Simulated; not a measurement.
# Be2H (doublet): the correlation ladder at distance Be1–Be2 = 2.148 Å, cc-pVDZ

Aim: climb from Hartree-Fock through coupled cluster and multireference methods for Be2H (doublet) at one geometry and basis, and see what each rung misses.

Computed with an electronic-structure code, Gaussian basis. Level: cc-pVDZ, core rule «outside noble gas», up to 2 orbitals frozen.

Plan: UHF; CCSD(T) on ROHF; CCSD(T) on UHF; BCCD(T) on ROHF; CISD as a restricted active space (open shells left free, so some higher excitations enter); CCSDT(Q) on ROHF; CCSDT(Q) on UHF; CASSCF and MRCISD+Q, 3 electrons in 3 orbitals; CASSCF and NEVPT2, 3 electrons in 3 orbitals; CASSCF and MRCISD+Q, 5 electrons in 9 orbitals; CASSCF and NEVPT2, 5 electrons in 9 orbitals; Full CI.

26 further runs of the same task are left out: 14 for a known fault of the program, 8 that didn't finish, 4 set aside as unsound or not needed. Runs told in other sessions of the task aren't counted.

### 1 What is computed

The geometry derives from a PBE0/def2-TZVP stationary point (not a proven minimum). One bond is set to the value named and the two fragments are kept rigid.

3 atoms, charge 0, spin multiplicity 2.

Atoms are counted from 1 here; the program's logs count them from 0.

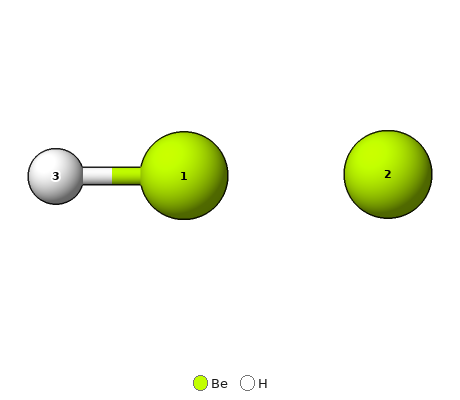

The geometry (beryllium green, hydrogen white); atoms are numbered from 1 in the order of the file.

In the tables R marks a restricted open-shell determinant and U an unrestricted one; 'valence' is the active space of 5 electrons in 9 orbitals; 'pair' is the active space of 3 electrons in 3 orbitals; energies count from the table's Hartree-Fock row.

### 2 UHF

The input, in.yaml:

```yaml
crystal:
  periodic: [false, false, false]
  atoms:
    - {symbol: Be, position_ang: [0.000000, 0.000000, 0.266601]}
    - {symbol: Be, position_ang: [0.000000, 0.000000, -1.881688]}
    - {symbol: H, position_ang: [0.000000, 0.000000, 1.615087]}
basis:
  gaussian: {orbitals: cc-pVDZ}
magnetization: {spin_polarized: true, initial_magnetization: 1}
hamiltonian: {xc: hf}
output: {orbitals: {seedname: orbitals}}
```

The run is started by

```sh
dft run in.yaml --threads 1 --pin off --events-out ev --progress --plain --max-ram 2393MiB
```

The log of the run:

```text
Functional definition: HF
  name "HF"
  cite "Fock, Z. Phys. 61, 126 (1930) doi:10.1007/BF01340294"
  parent pbe
  exchange = exact_x
  correlation = 0
370 factors; their error is unknown
mean field evaluation 1: about -808.5784 eV, gradient 6.8e0 eV
mean field evaluation 2: about -809.5828 eV, gradient 3.2e0 eV
mean field evaluation 4: about -809.9699 eV, gradient 5.4e-1 eV
mean field evaluation 8: about -809.9685 eV, gradient 6.4e-2 eV
mean field evaluation 16: about -809.4673 eV, gradient 2.2e0 eV
mean field evaluation 32: about -804.8105 eV, gradient 1.1e1 eV
mean field evaluation 64: about -809.5828 eV, gradient 3.2e0 eV
mean field evaluation 96: about -809.9686 eV, gradient 1.0e-5 eV
mean field -809.96861374 eV, -29.7657975384 hartree, gradient 1.0e-5 eV, S^2 0.755807; 2 other end points of the search recorded, 0 dependent functions left out
reference -809.96861374 eV, -29.7657975384 hartree; 5, 4 occupied and 28, 29 virtual orbitals, 370 factors
Total energy: -809.96861374 eV, -29.7657975384 hartree
```

It took 0.21 s on 1 thread of AMD EPYC 7B13, shared host.

From the report: ⟨S²⟩ of the determinant 0.756 (pure doublet: 0.75).

### 3 CCSD(T) on ROHF

in.yaml, as its differences from that of step 2:

```diff
@@ -8,4 +8,3 @@
   gaussian: {orbitals: cc-pVDZ}
-magnetization: {spin_polarized: true, initial_magnetization: 1}
-hamiltonian: {xc: hf}
-output: {orbitals: {seedname: orbitals}}
+magnetization: {spin_polarized: false, initial_magnetization: 1}
+correlation: {method: ccsd_t, electrons: outside_noble_gas}
```

Same command.

The log of the run:

```text
Functional definition: HF
  name "HF"
  cite "Fock, Z. Phys. 61, 126 (1930) doi:10.1007/BF01340294"
  parent pbe
  exchange = exact_x
  correlation = 0
304 factors; integrals over basis functions are off by at most 1.0e-3 eV
mean field evaluation 1: about -808.5235 eV, gradient 7.7e0 eV
mean field evaluation 2: about -808.5708 eV, gradient 7.9e0 eV
mean field evaluation 4: about -809.8999 eV, gradient 1.1e0 eV
mean field evaluation 8: about -809.9423 eV, gradient 2.9e-4 eV
mean field evaluation 16: about -809.7988 eV, gradient 1.1e0 eV
mean field evaluation 32: about -808.5381 eV, gradient 8.1e-2 eV
mean field evaluation 64: about -808.4320 eV, gradient 4.3e-1 eV
mean field -809.94233305 eV, -29.7648317408 hartree, gradient 2.2e-6 eV, S^2 0.750000; 3 other end points of the search recorded, 0 dependent functions left out
mean field evaluation 96: about -808.7201 eV, gradient 7.4e-3 eV
determinant -809.94233305 eV, -29.7648317408 hartree, with singles and doubles -812.14705625 eV, -29.8458538240 hartree
determinant -808.53830129 eV, -29.7132345255 hartree, with singles and doubles -811.02410588 eV, -29.8045861593 hartree
2 core orbitals not correlated: weight in the atoms' cores, before any rotation towards them, 1.000 or more for the frozen orbitals, at most 0.000 for the correlated occupied ones
reference -809.94233305 eV, -29.7648317408 hartree; 3, 2 occupied and 28, 29 virtual orbitals, 304 factors
second order -1.52730858 eV of doubles, -0.01187027 eV of singles
cycle   1  -2.16370601 eV  change   -7.4e-2 eV  update   2.1e-2
cycle   2  -2.16627290 eV  change   -2.6e-3 eV  update   7.5e-3
cycle   3  -2.17158375 eV  change   -5.3e-3 eV  update   3.8e-3
cycle   4  -2.17469961 eV  change   -3.1e-3 eV  update   1.8e-3
cycle   5  -2.17534625 eV  change   -6.5e-4 eV  update   6.5e-4
cycle   6  -2.17549961 eV  change   -1.5e-4 eV  update   1.9e-4
cycle   7  -2.17555911 eV  change   -6.0e-5 eV  update   6.6e-5
cycle   8  -2.17556205 eV  change   -2.9e-6 eV  update   2.5e-5
cycle   9  -2.17555665 eV  change    5.4e-6 eV  update   1.0e-5
cycle  10  -2.17555525 eV  change    1.4e-6 eV  update   4.1e-6
perturbative correction -0.03966501 eV, -0.0014576623 hartree
Total energy: -812.15755331 eV, -29.8462395839 hartree
```

Wall time 0.54 s (1 thread of AMD EPYC 7B13, shared host).

From the report: correlation -2.2152 eV; T1 0.027; largest double amplitude 0.07.

### 4 CCSD(T) on UHF

in.yaml, as its differences from that of step 3:

```diff
@@ -8,3 +8,3 @@
   gaussian: {orbitals: cc-pVDZ}
-magnetization: {spin_polarized: false, initial_magnetization: 1}
+magnetization: {spin_polarized: true, initial_magnetization: 1}
 correlation: {method: ccsd_t, electrons: outside_noble_gas}
```

Same command.

The log of the run:

```text
Functional definition: HF
  name "HF"
  cite "Fock, Z. Phys. 61, 126 (1930) doi:10.1007/BF01340294"
  parent pbe
  exchange = exact_x
  correlation = 0
304 factors; integrals over basis functions are off by at most 1.0e-3 eV
mean field evaluation 1: about -808.4819 eV, gradient 6.8e0 eV
mean field evaluation 2: about -808.5294 eV, gradient 7.0e0 eV
mean field evaluation 4: about -809.8955 eV, gradient 1.3e0 eV
mean field evaluation 8: about -809.9685 eV, gradient 4.5e-3 eV
mean field evaluation 16: about -809.7970 eV, gradient 1.2e0 eV
mean field evaluation 32: about -809.0015 eV, gradient 3.4e0 eV
mean field evaluation 64: about -808.7201 eV, gradient 1.1e-3 eV
mean field evaluation 96: about -809.9651 eV, gradient 3.2e-1 eV
mean field -809.96854444 eV, -29.7657949919 hartree, gradient 2.5e-6 eV, S^2 0.755807; 6 other end points of the search recorded, 0 dependent functions left out
determinant -809.96854444 eV, -29.7657949919 hartree, with singles and doubles -812.15529372 eV, -29.8461565458 hartree
determinant -808.72007644 eV, -29.7199146392 hartree, with singles and doubles -810.97616587 eV, -29.8028243963 hartree
2 core orbitals not correlated: weight in the atoms' cores, before any rotation towards them, 1.000 or more for the frozen orbitals, at most 0.000 for the correlated occupied ones
reference -809.96854444 eV, -29.7657949919 hartree; 3, 2 occupied and 28, 29 virtual orbitals, 304 factors
second order -1.52226874 eV of doubles, -0.00000000 eV of singles
cycle   1  -2.14470971 eV  change   -6.9e-2 eV  update   1.9e-2
cycle   2  -2.14549308 eV  change   -7.8e-4 eV  update   6.2e-3
cycle   3  -2.14917726 eV  change   -3.7e-3 eV  update   3.0e-3
cycle   4  -2.15135103 eV  change   -2.2e-3 eV  update   1.5e-3
cycle   5  -2.15180792 eV  change   -4.6e-4 eV  update   5.9e-4
cycle   6  -2.15192410 eV  change   -1.2e-4 eV  update   1.7e-4
cycle   7  -2.15197335 eV  change   -4.9e-5 eV  update   5.6e-5
cycle   8  -2.15198256 eV  change   -9.2e-6 eV  update   2.1e-5
cycle   9  -2.15198139 eV  change    1.2e-6 eV  update   9.1e-6
cycle  10  -2.15198099 eV  change    4.0e-7 eV  update   3.7e-6
perturbative correction -0.03776573 eV, -0.0013878649 hartree
Total energy: -812.15829116 eV, -29.8462666994 hartree
```

It took 0.54 s on 1 thread of AMD EPYC 7B13, shared host.

From the report: ⟨S²⟩ of the determinant 0.756 (pure doublet: 0.75); correlation -2.1897 eV; T1 0.017; largest double amplitude 0.07.

### 5 BCCD(T) on ROHF

in.yaml, as its differences from that of step 4:

```diff
@@ -8,3 +8,3 @@
   gaussian: {orbitals: cc-pVDZ}
-magnetization: {spin_polarized: true, initial_magnetization: 1}
-correlation: {method: ccsd_t, electrons: outside_noble_gas}
+magnetization: {spin_polarized: false, initial_magnetization: 1}
+correlation: {method: bccd_t, electrons: outside_noble_gas}
```

Same command.

The log of the run:

```text
Functional definition: HF
  name "HF"
  cite "Fock, Z. Phys. 61, 126 (1930) doi:10.1007/BF01340294"
  parent pbe
  exchange = exact_x
  correlation = 0
304 factors; integrals over basis functions are off by at most 1.0e-3 eV
mean field evaluation 1: about -808.5235 eV, gradient 7.7e0 eV
mean field evaluation 2: about -808.5708 eV, gradient 7.9e0 eV
mean field evaluation 4: about -809.8999 eV, gradient 1.1e0 eV
mean field evaluation 8: about -809.9423 eV, gradient 2.9e-4 eV
mean field evaluation 16: about -809.7988 eV, gradient 1.1e0 eV
mean field evaluation 32: about -808.5381 eV, gradient 8.1e-2 eV
mean field evaluation 64: about -808.4320 eV, gradient 4.3e-1 eV
mean field -809.94233305 eV, -29.7648317408 hartree, gradient 2.2e-6 eV, S^2 0.750000; 3 other end points of the search recorded, 0 dependent functions left out
mean field evaluation 96: about -808.7201 eV, gradient 7.4e-3 eV
determinant -809.94233305 eV, -29.7648317408 hartree, with singles and doubles -812.14705625 eV, -29.8458538240 hartree
determinant -808.53830129 eV, -29.7132345255 hartree, with singles and doubles -811.02410588 eV, -29.8045861593 hartree
2 core orbitals not correlated: weight in the atoms' cores, before any rotation towards them, 1.000 or more for the frozen orbitals, at most 0.000 for the correlated occupied ones
reference -809.94233305 eV, -29.7648317408 hartree; 3, 2 occupied and 28, 29 virtual orbitals, 304 factors
second order -1.52730858 eV of doubles, -0.01187027 eV of singles
cycle   1  -2.17035632 eV  change   -8.1e-2 eV  update   2.2e-2
cycle   2  -2.17105541 eV  change   -7.0e-4 eV  update   8.3e-3
cycle   3  -2.17524421 eV  change   -4.2e-3 eV  update   4.5e-3
cycle   4  -2.17747761 eV  change   -2.2e-3 eV  update   2.1e-3
cycle   5  -2.17763864 eV  change   -1.6e-4 eV  update   7.1e-4
cycle   6  -2.17771678 eV  change   -7.8e-5 eV  update   2.0e-4
cycle   7  -2.17778026 eV  change   -6.3e-5 eV  update   7.5e-5
cycle   8  -2.17779232 eV  change   -1.2e-5 eV  update   3.0e-5
cycle   9  -2.17778946 eV  change    2.9e-6 eV  update   1.2e-5
cycle  10  -2.17778844 eV  change    1.0e-6 eV  update   4.7e-6
perturbative correction -0.03825988 eV, -0.0014060248 hartree
Total energy: -812.15838137 eV, -29.8462700145 hartree
```

Run time: 0.69 s. Hardware: 1 thread of AMD EPYC 7B13, shared host.

From the report: correlation -2.2160 eV; largest double amplitude 0.07.

### 6 CISD as a restricted active space (open shells left free, so some higher excitations enter)

in.yaml, as its differences from that of step 5:

```diff
@@ -9,2 +9,2 @@
 magnetization: {spin_polarized: false, initial_magnetization: 1}
-correlation: {method: bccd_t, electrons: outside_noble_gas}
+correlation: {active_space: {ras: {orbitals: [2, 1, 28], electrons: 5, max_holes: 2, max_particles: 2}, fixed_orbitals: true}}
```

Same command.

The log of the run:

```text
Functional definition: HF
  name "HF"
  cite "Fock, Z. Phys. 61, 126 (1930) doi:10.1007/BF01340294"
  parent pbe
  exchange = exact_x
  correlation = 0
304 factors; integrals over basis functions are off by at most 1.0e-3 eV
mean field evaluation 1: about -808.5235 eV, gradient 7.7e0 eV
mean field evaluation 2: about -808.5708 eV, gradient 7.9e0 eV
mean field evaluation 4: about -809.8999 eV, gradient 1.1e0 eV
mean field evaluation 8: about -809.9423 eV, gradient 2.9e-4 eV
mean field evaluation 16: about -809.9409 eV, gradient 2.8e-1 eV
mean field -809.94233305 eV, -29.7648317408 hartree, gradient 2.2e-6 eV, S^2 0.750000; 2 other end points of the search recorded, 0 dependent functions left out
reference -809.94233305 eV, -29.7648317408 hartree; 5, 4 occupied and 28, 29 virtual orbitals, 304 factors
state -812.04426008 eV, -29.8420761345 hartree
Total energy: -812.04426008 eV, -29.8420761345 hartree
```

It took 0.45 s on 1 thread of AMD EPYC 7B13, shared host.

From the report: 2,741 determinants.

### 7 CCSDT(Q) on ROHF

in.yaml, as its differences from that of step 6:

```diff
@@ -9,2 +9,2 @@
 magnetization: {spin_polarized: false, initial_magnetization: 1}
-correlation: {active_space: {ras: {orbitals: [2, 1, 28], electrons: 5, max_holes: 2, max_particles: 2}, fixed_orbitals: true}}
+correlation: {method: ccsdt_q, electrons: outside_noble_gas}
```

Same command.

The log of the run:

```text
Functional definition: HF
  name "HF"
  cite "Fock, Z. Phys. 61, 126 (1930) doi:10.1007/BF01340294"
  parent pbe
  exchange = exact_x
  correlation = 0
568 factors; integrals over basis functions are off by at most 2.3e-7 eV
mean field evaluation 1: about -808.5271 eV, gradient 7.7e0 eV
mean field evaluation 2: about -808.5729 eV, gradient 7.9e0 eV
mean field evaluation 4: about -809.8986 eV, gradient 1.1e0 eV
mean field evaluation 8: about -809.9424 eV, gradient 2.6e-4 eV
mean field evaluation 16: about -809.8012 eV, gradient 1.1e0 eV
mean field evaluation 32: about -808.5382 eV, gradient 6.3e-2 eV
mean field evaluation 64: about -808.5384 eV, gradient 1.5e-4 eV
mean field -809.94239365 eV, -29.7648339679 hartree, gradient 3.0e-6 eV, S^2 0.750000; 3 other end points of the search recorded, 0 dependent functions left out
mean field evaluation 96: about -808.7202 eV, gradient 2.3e-4 eV
determinant -809.94239365 eV, -29.7648339679 hartree, with singles and doubles -812.14714254 eV, -29.8458569954 hartree
determinant -808.53837074 eV, -29.7132370778 hartree, with singles and doubles -811.02420303 eV, -29.8045897293 hartree
2 core orbitals not correlated: weight in the atoms' cores, before any rotation towards them, 1.000 or more for the frozen orbitals, at most 0.000 for the correlated occupied ones
reference -809.94239365 eV, -29.7648339679 hartree; 3, 2 occupied and 28, 29 virtual orbitals, 568 factors
second order -1.52733609 eV of doubles, -0.01187030 eV of singles
cycle   1  -1.94466033 eV  change   -4.1e-1 eV  update   6.6e-2
cycle   2  -2.19611106 eV  change   -2.5e-1 eV  update   3.4e-2
cycle   3  -2.22368839 eV  change   -2.8e-2 eV  update   1.3e-2
cycle   4  -2.23143938 eV  change   -7.8e-3 eV  update   5.4e-3
cycle   5  -2.23112770 eV  change    3.1e-4 eV  update   2.7e-3
cycle   6  -2.23092613 eV  change    2.0e-4 eV  update   1.1e-3
cycle   7  -2.23154433 eV  change   -6.2e-4 eV  update   5.0e-4
cycle   8  -2.23185460 eV  change   -3.1e-4 eV  update   2.3e-4
cycle   9  -2.23172341 eV  change    1.3e-4 eV  update   1.0e-4
cycle  10  -2.23172343 eV  change   -2.7e-8 eV  update   4.5e-5
cycle  11  -2.23172692 eV  change   -3.5e-6 eV  update   2.0e-5
cycle  12  -2.23173192 eV  change   -5.0e-6 eV  update   6.9e-6
cycle  13  -2.23173184 eV  change    8.1e-8 eV  update   2.9e-6
cycle  14  -2.23172956 eV  change    2.3e-6 eV  update   1.2e-6
cycle  15  -2.23172936 eV  change    2.0e-7 eV  update   4.5e-7
perturbative correction -0.00118647 eV, -0.0000436020 hartree
Total energy: -812.17530948 eV, -29.8468921113 hartree
```

Run time: 2.5 s. Hardware: 1 thread of AMD EPYC 7B13, shared host.

From the report: correlation -2.2329 eV; T1 0.029; largest double amplitude 0.08.

### 8 CCSDT(Q) on UHF

in.yaml, as its differences from that of step 7:

```diff
@@ -8,3 +8,3 @@
   gaussian: {orbitals: cc-pVDZ}
-magnetization: {spin_polarized: false, initial_magnetization: 1}
+magnetization: {spin_polarized: true, initial_magnetization: 1}
 correlation: {method: ccsdt_q, electrons: outside_noble_gas}
```

Same command.

The log of the run:

```text
Functional definition: HF
  name "HF"
  cite "Fock, Z. Phys. 61, 126 (1930) doi:10.1007/BF01340294"
  parent pbe
  exchange = exact_x
  correlation = 0
568 factors; integrals over basis functions are off by at most 2.3e-7 eV
mean field evaluation 1: about -808.4855 eV, gradient 6.8e0 eV
mean field evaluation 2: about -808.5315 eV, gradient 7.0e0 eV
mean field evaluation 4: about -809.8943 eV, gradient 1.3e0 eV
mean field evaluation 8: about -809.9686 eV, gradient 4.0e-3 eV
mean field evaluation 16: about -809.7992 eV, gradient 1.2e0 eV
mean field evaluation 32: about -808.8327 eV, gradient 3.9e0 eV
mean field evaluation 64: about -808.2664 eV, gradient 1.3e0 eV
mean field -809.96860527 eV, -29.7657972272 hartree, gradient 1.4e-6 eV, S^2 0.755807; 6 other end points of the search recorded, 0 dependent functions left out
determinant -809.96860527 eV, -29.7657972272 hartree, with singles and doubles -812.15537925 eV, -29.8461596887 hartree
determinant -808.72016056 eV, -29.7199177305 hartree, with singles and doubles -810.97629621 eV, -29.8028291862 hartree
2 core orbitals not correlated: weight in the atoms' cores, before any rotation towards them, 1.000 or more for the frozen orbitals, at most 0.000 for the correlated occupied ones
reference -809.96860527 eV, -29.7657972272 hartree; 3, 2 occupied and 28, 29 virtual orbitals, 568 factors
second order -1.52229675 eV of doubles, -0.00000000 eV of singles
cycle   1  -1.92623037 eV  change   -4.0e-1 eV  update   6.5e-2
cycle   2  -2.17515682 eV  change   -2.5e-1 eV  update   3.2e-2
cycle   3  -2.19802423 eV  change   -2.3e-2 eV  update   1.2e-2
cycle   4  -2.20503243 eV  change   -7.0e-3 eV  update   5.1e-3
cycle   5  -2.20510727 eV  change   -7.5e-5 eV  update   2.6e-3
cycle   6  -2.20501180 eV  change    9.5e-5 eV  update   1.0e-3
cycle   7  -2.20556130 eV  change   -5.5e-4 eV  update   4.7e-4
cycle   8  -2.20580414 eV  change   -2.4e-4 eV  update   2.2e-4
cycle   9  -2.20567479 eV  change    1.3e-4 eV  update   9.3e-5
cycle  10  -2.20567746 eV  change   -2.7e-6 eV  update   4.3e-5
cycle  11  -2.20568145 eV  change   -4.0e-6 eV  update   2.0e-5
cycle  12  -2.20568683 eV  change   -5.4e-6 eV  update   6.5e-6
cycle  13  -2.20568638 eV  change    4.5e-7 eV  update   2.8e-6
cycle  14  -2.20568417 eV  change    2.2e-6 eV  update   1.1e-6
cycle  15  -2.20568393 eV  change    2.4e-7 eV  update   4.3e-7
perturbative correction -0.00113212 eV, -0.0000416045 hartree
Total energy: -812.17542131 eV, -29.8468962210 hartree
```

Wall time 2.3 s (1 thread of AMD EPYC 7B13, shared host).

From the report: ⟨S²⟩ of the determinant 0.756 (pure doublet: 0.75); correlation -2.2068 eV; T1 0.019; largest double amplitude 0.08.

[end of part 1 of 2]
